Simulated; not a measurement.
# KCl: how well the lattice conducts heat

Sylvite (KCl) in the cubic space group Fm3̄m; a = 6.077 Å. LDA force constants from the program, at the computed lattice constants; third-order terms from a 3 × 3 × 3 supercell, between atoms up to 4.4 Å apart, 17 × 17 × 17 phonon wavevectors.

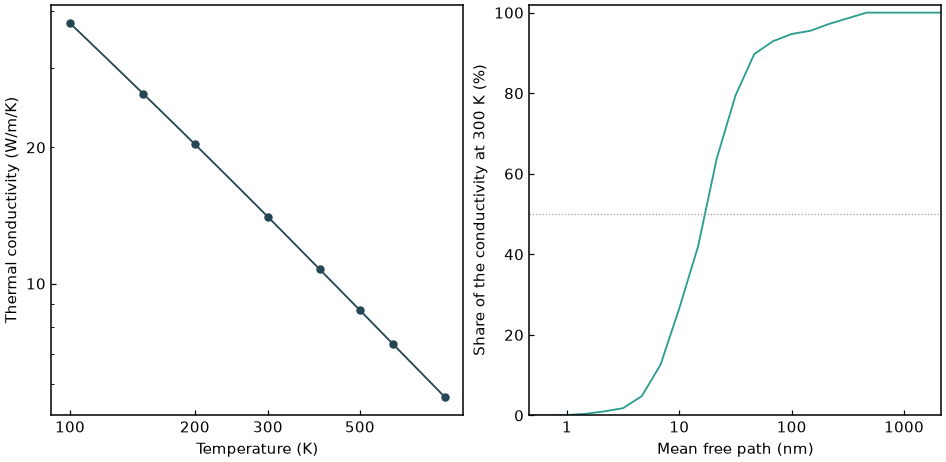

At 300 K the lattice conducts 14 W/m/K. From 300 K up the conductivity falls as T to the power −0.93, close to the 1/T that scattering between three phonons gives. In the relaxation-time approximation half of the heat at 300 K is carried by phonons with mean free paths under 17 nm. A film or grain of 20 nm would therefore conduct clearly worse than the bulk. Steps at the longest paths come from the finite mesh of wavevectors. Three-phonon scattering and scattering by natural isotopes are included, solved beyond the relaxation-time approximation. Four-phonon processes, which would lower the values, aren't included, nor are surfaces and defects, which limit real samples at low temperature.

Measured cost: 20 min on 8 threads of Intel Xeon at 2.70GHz, shared host (finite-displacement phonons and thermal conductivity, LDA, KCl, 2 atoms in the unit cell, k-mesh 6×6×6, cutoff 420 eV, q-mesh 6×6×6, third-order supercell 3×3×3, dense mesh 17×17×17).
